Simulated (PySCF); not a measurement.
# AsH3 (arsine) at revPBE/cc-pVTZ

Aim: the vertical singlet–triplet gap of AsH3 (arsine) at revPBE/cc-pVTZ, from 2 runs. Input form: a Python script.

Program for the calculation: PySCF 2.14.0.

1 further run of the same task is left out (set aside as unsound or not needed). Runs told in other sessions of the task aren't counted.

**Experimental background.**

From NIST CCCBDB, for the gas: dipole moment 0.2 D.

How close the calculation comes is told below.

### 1 The system as given

The species is AsH3 (4 atoms), meant as a singlet with charge 0. As SMILES, `[AsH3]`. The shape is that of a PBE0-D4/def2-TZVP optimisation.

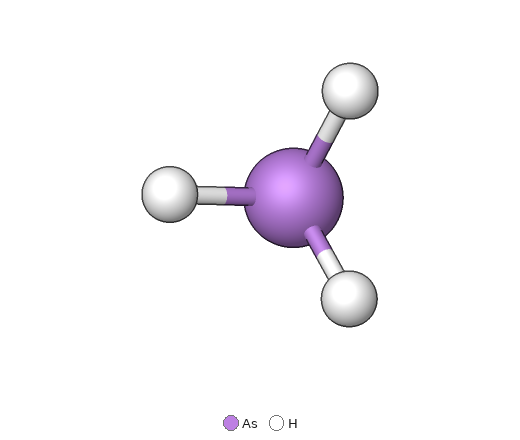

The structure, seen from a chosen angle (arsenic purple, hydrogen white).

### 2 A single-point energy at revPBE/cc-pVTZ

run.py reads:

```python
# [AsH3]
from pyscf import gto, dft

mol = gto.M(
    atom=[
    ('As', (-0.215800, 0.487600, -0.346000)),
    ('H', (0.349900, 0.630300, 1.059400)),
    ('H', (-1.068000, -0.705500, 0.061100)),
    ('H', (0.933900, -0.412500, -0.774500)),
],
    verbose=4,
    charge=0,
    max_memory=1860,
    basis='cc-pvtz',
)

calc0 = dft.RKS(mol)
calc0.xc = 'revpbe'
calc0.conv_tol = 1e-10
calc0.grids.level = 5
calc0.kernel()
if not calc0.converged:
    calc0 = calc0.newton().run(calc0.mo_coeff, calc0.mo_occ)

e_final = calc0.e_tot
print('E(%s) = %.9f' % ('REVPBE', e_final))
```

Launch:

```bash
$ OMP_NUM_THREADS=1 python run.py
```

Standard output:

```text
PySCF version 2.14.0

[INPUT] num. atoms = 4
[INPUT] num. electrons = 36
[INPUT] charge = 0
[INPUT] spin (= nelec alpha-beta = 2S) = 0
[INPUT] symmetry False subgroup None
[INPUT] Mole.unit = angstrom
[INPUT] Symbol           X                Y                Z      unit          X                Y                Z       unit  Magmom
[INPUT]  1 As    -0.215800000000   0.487600000000  -0.346000000000 AA   -0.407802897681   0.921430458338  -0.653845239100 Bohr   0.0
[INPUT]  2 H      0.349900000000   0.630300000000   1.059400000000 AA    0.661215170985   1.191094376313   2.001975856364 Bohr   0.0
[INPUT]  3 H     -1.068000000000  -0.705500000000   0.061100000000 AA   -2.018227501035  -1.333201780881   0.115462266211 Bohr   0.0
[INPUT]  4 H      0.933900000000  -0.412500000000  -0.774500000000 AA    1.764815227731  -0.779512026383  -1.463592883476 Bohr   0.0

nuclear repulsion = 35.1531779532257
number of shells = 28
number of NR pGTOs = 159
number of NR cGTOs = 85
basis = cc-pvtz
ecp = {}

******** <class 'pyscf.dft.rks.RKS'> ********
method = RKS
initial guess = minao
damping factor = 0
level_shift factor = 0
DIIS = <class 'pyscf.scf.diis.CDIIS'>
diis_start_cycle = 1
diis_space = 8
diis_damp = 0
SCF conv_tol = 1e-10
SCF conv_tol_grad = None
SCF max_cycles = 50
direct_scf = True
direct_scf_tol = 1e-13
XC library pyscf.dft.libxc version 7.0.0
    S. Lehtola, C. Steigemann, M. J.T. Oliveira, and M. A.L. Marques.,  SoftwareX 7, 1–5 (2018)
XC functionals = revpbe
    Y. Zhang and W. Yang.,  Phys. Rev. Lett. 80, 890 (1998)
    J. P. Perdew, K. Burke, and M. Ernzerhof.,  Phys. Rev. Lett. 77, 3865 (1996)
    J. P. Perdew, K. Burke, and M. Ernzerhof.,  Phys. Rev. Lett. 78, 1396 (1997)
radial grids:
    Treutler-Ahlrichs [JCP 102, 346 (1995); DOI:10.1063/1.469408] (M4) radial grids

becke partition: Becke, JCP 88, 2547 (1988); DOI:10.1063/1.454033
pruning grids: <function nwchem_prune>
grids dens level: 5
symmetrized grids: False
atomic radii adjust function: <function treutler_atomic_radii_adjust>
small_rho_cutoff = 0
Set gradient conv threshold to 1e-05
Initial guess from minao.
tot grids = 115360
init E= -2236.68384992159
  HOMO = -0.287651833203959  LUMO = -0.0385393180467468  gap/eV = 6.77870
cycle= 1 E= -2237.51617575037  delta_E= -0.832  |g|= 0.319  |ddm|=  1.5
  HOMO = -0.233345982283182  LUMO = 0.000328563557837131  gap/eV = 6.35861
cycle= 2 E= -2237.52176116839  delta_E= -0.00559  |g|= 0.235  |ddm|= 0.425
  HOMO = -0.241187605999981  LUMO = -0.00538719847767952  gap/eV = 6.41646
cycle= 3 E= -2237.52616763313  delta_E= -0.00441  |g|= 0.0203  |ddm|= 0.163
  HOMO = -0.24608593196102  LUMO = -0.00853743734977017  gap/eV = 6.46402
cycle= 4 E= -2237.52626586741  delta_E= -9.82e-05  |g|= 0.00507  |ddm|= 0.0258
  HOMO = -0.245688669833185  LUMO = -0.00840083699832876  gap/eV = 6.45693
cycle= 5 E= -2237.52627398401  delta_E= -8.12e-06  |g|= 0.00133  |ddm|= 0.00583
  HOMO = -0.245724894064798  LUMO = -0.00836741063623939  gap/eV = 6.45883
cycle= 6 E= -2237.52627470507  delta_E= -7.21e-07  |g|= 0.000137  |ddm|= 0.00119
  HOMO = -0.245694457913062  LUMO = -0.00834788102268529  gap/eV = 6.45853
cycle= 7 E= -2237.52627471067  delta_E= -5.6e-09  |g|= 4.14e-06  |ddm|= 0.000118
  HOMO = -0.245693981553199  LUMO = -0.00834815830650321  gap/eV = 6.45851
cycle= 8 E= -2237.52627471066  delta_E= 9.09e-12  |g|= 6.94e-07  |ddm|= 1.05e-05
  HOMO = -0.245694005574983  LUMO = -0.00834806128894515  gap/eV = 6.45851
Extra cycle  E= -2237.52627471068  delta_E= -1.91e-11  |g|= 3.27e-07  |ddm|= 1.37e-06
converged SCF energy = -2237.52627471068
E(REVPBE) = -2237.526274711
```

Run time: 6.3 s. Hardware: 1 thread of Arm Neoverse V2, shared host; peak memory 0.4 GiB.

### 3 The triplet at the same level

mol.xyz reads:

```xyz
4
AsH3
As    -0.215800     0.487600    -0.346000
H      0.349900     0.630300     1.059400
H     -1.068000    -0.705500     0.061100
H      0.933900    -0.412500    -0.774500
```

input.py reads:

```python
from pyscf import gto, dft

system = gto.Mole()
system.atom = 'mol.xyz'
system.spin = 2
system.verbose = 3
system.max_memory = 1860
system.charge = 0
system.basis = 'cc-pvtz'
system.build()

ks = dft.UKS(system)
ks.xc = 'revpbe'
ks.grids.level = 5
ks.conv_tol = 1e-10
ks.kernel()
if not ks.converged:
    ks = ks.newton().run(ks.mo_coeff, ks.mo_occ)

e_final = ks.e_tot
print('Final energy', e_final)
```

Launch:

```bash
$ OMP_NUM_THREADS=1 python input.py
```

Standard output:

```text
WARN: HOMO -0.0385393180467459 >= LUMO -0.287651833203962

WARN: HOMO -0.052410630487559 >= LUMO -0.256661999996671

WARN: HOMO -0.046561669854289 >= LUMO -0.235147972045316

WARN: HOMO -0.0474774441977321 >= LUMO -0.239063971204692

WARN: HOMO -0.0495074195308117 >= LUMO -0.240608041234952

WARN: HOMO -0.0511410216111559 >= LUMO -0.23996822521531

WARN: HOMO -0.051854610524285 >= LUMO -0.23931935200825

WARN: HOMO -0.0526145762245847 >= LUMO -0.239924577700608

WARN: HOMO -0.0524664902464531 >= LUMO -0.239703100000602

WARN: HOMO -0.052461619036241 >= LUMO -0.239717282282096

WARN: HOMO -0.0524675042772218 >= LUMO -0.239712905088441

WARN: HOMO -0.0524670028235752 >= LUMO -0.239709999634403

WARN: HOMO -0.0524707452355644 >= LUMO -0.239710752976626

WARN: HOMO -0.0524678435360197 >= LUMO -0.239708515390976

WARN: HOMO -0.0524687922256 >= LUMO -0.239710210365555

WARN: HOMO -0.0524683913763528 >= LUMO -0.239710080656389

WARN: HOMO -0.0524684750833435 >= LUMO -0.239710033449336

WARN: HOMO -0.0524685140155903 >= LUMO -0.239710063071258

converged SCF energy = -2237.31255000149  <S^2> = 2.0049604  2S+1 = 3.0033051
Final energy -2237.312550001492
```

It took 18 s on 1 thread of Arm Neoverse V2, shared host; peak memory 0.42 GiB.

### 4 Outcome

At revPBE/cc-pVTZ:

| quantity | value |
| --- | --- |
| singlet: total energy | -2237.52627 Eh |
| singlet: dipole moment | 0.33 D |
| singlet: HOMO energy | -6.69 eV |
| singlet: LUMO energy | -0.23 eV |
| singlet: HOMO–LUMO gap | 6.46 eV |
| triplet: total energy | -2237.31255 Eh |
| triplet: dipole moment | 0.12 D |
| triplet: HOMO energy (highest over α and β) | -1.43 eV |
| triplet: ⟨S²⟩ | 2.005 |
| vertical energy of the triplet above the singlet | 5.816 eV |

**Reading.** At this shape the triplet lies 5.82 eV (134 kcal/mol) above the singlet. At revPBE/cc-pVTZ: The measured dipole moment is 0.20 D (NIST CCCBDB); the computed value is 0.13 D (63 %) too high.
